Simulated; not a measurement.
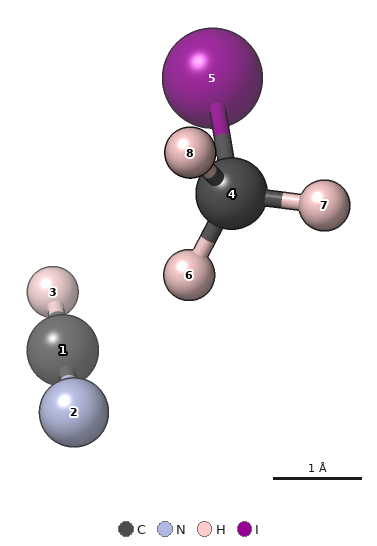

*The structure as given in the input (ball-and-stick view, seen at a tilt; atoms are numbered from 1 in the order of the input).*

Bond lengths as drawn: C–H 1.07 to 1.09 Å, C–I 2.13 Å and C–N 1.15 Å.

**C$_{2}$H$_{4}$IN: single-point calculation**

- system: C$_{2}$H$_{4}$IN
- method: RKS wB97X-V/def2-TZVPPD

The geometry is a complex of two molecules. The geometry comes from this level: PBE0-D4/def2-TZVP.

Input
```yaml
crystal:
  periodic: [false, false, false]
  atoms:
    - {symbol: C, position_ang: [-0.082450, -0.049620, -2.294870]}
    - {symbol: N, position_ang: [-0.964002, 0.615376, -1.988235]}
    - {symbol: H, position_ang: [0.741669, -0.670795, -2.572703]}
    - {symbol: C, position_ang: [-0.116789, 0.157059, 1.431380]}
    - {symbol: I, position_ang: [1.514923, -1.092813, 0.871067]}
    - {symbol: H, position_ang: [-0.614535, 0.471695, 0.518607]}
    - {symbol: H, position_ang: [-0.774201, -0.433445, 2.061726]}
    - {symbol: H, position_ang: [0.295385, 1.002543, 1.973128]}
basis:
  gaussian: {orbitals: "def2-TZVPPD.json"}
hamiltonian: {xc: {name: wB97X-V}}
```

Command:
```bash
dft run in.yaml --threads 4 --pin off --events-out ev --progress --plain --max-ram 9574MiB
```

What the program printed
```
Functional definition: wB97X-V
  name "wB97X-V"
  cite "Mardirossian & Head-Gordon, Phys. Chem. Chem. Phys. 16, 9904 (2014) doi:10.1039/C3CP54374A"
  cite "Becke, J. Chem. Phys. 107, 8554 (1997) doi:10.1063/1.475007"
  cite "Vydrov & Van Voorhis, J. Chem. Phys. 133, 244103 (2010) doi:10.1063/1.3521275"
  parameter omega = 0.3/bohr
  parameter cx = 0.167
  parameter cx1 = 0.603
  parameter cx2 = 1.194
  parameter css0 = 0.556
  parameter css1 = -0.257
  parameter cos0 = 1.219
  parameter cos1 = -1.850
  parameter b = 6.0
  parameter c = 0.01
  exchange = spin_sum(e_x_unif_sr(omega)*poly(b97_u_x, 1 - cx, cx1, cx2)) + cx*exact_x_sr(omega) + exact_x_lr(omega)
  correlation = spin_sum(e_c_pw_same_spin*poly(b97_u_same, css0, css1))
      + integral(e_c_pw_opposite_spin*poly(b97_u_opposite, cos0, cos1)) + vv10(b, c)
1206 factors; their error is unknown
349 factors; integrals over basis functions are off by at most 3.8e-5 eV
mean field evaluation 1: about -11725.4955 eV, gradient 4.2e1 eV
mean field evaluation 2: about -11724.6637 eV, gradient 4.8e1 eV
mean field evaluation 4: about -11729.1530 eV, gradient 2.1e0 eV
mean field evaluation 8: about -11729.1716 eV, gradient 4.5e-2 eV
mean field evaluation 16: about -11729.3135 eV, gradient 1.7e-4 eV
mean field -11729.31349183 eV, -431.0443204107 hartree, gradient 4.0e-5 eV, S^2 0.000000; 0 other end points of the search recorded, 0 dependent functions left out
reference -11729.31348955 eV, -431.0443203269 hartree; 24, 24 occupied and 214, 214 virtual orbitals, 1206 factors
Total energy: -11729.31348955 eV, -431.0443203269 hartree
```

Results in brief

- outcome: converged
- total energy: −11729.3135 eV
- SCF solution under orbital rotations: stable
- hardware: 4 threads of Intel Xeon, 31 GiB of memory available, shared host
- wall time: 3.2 s (CPU time 11 s)
- peak memory: 0.6 GiB
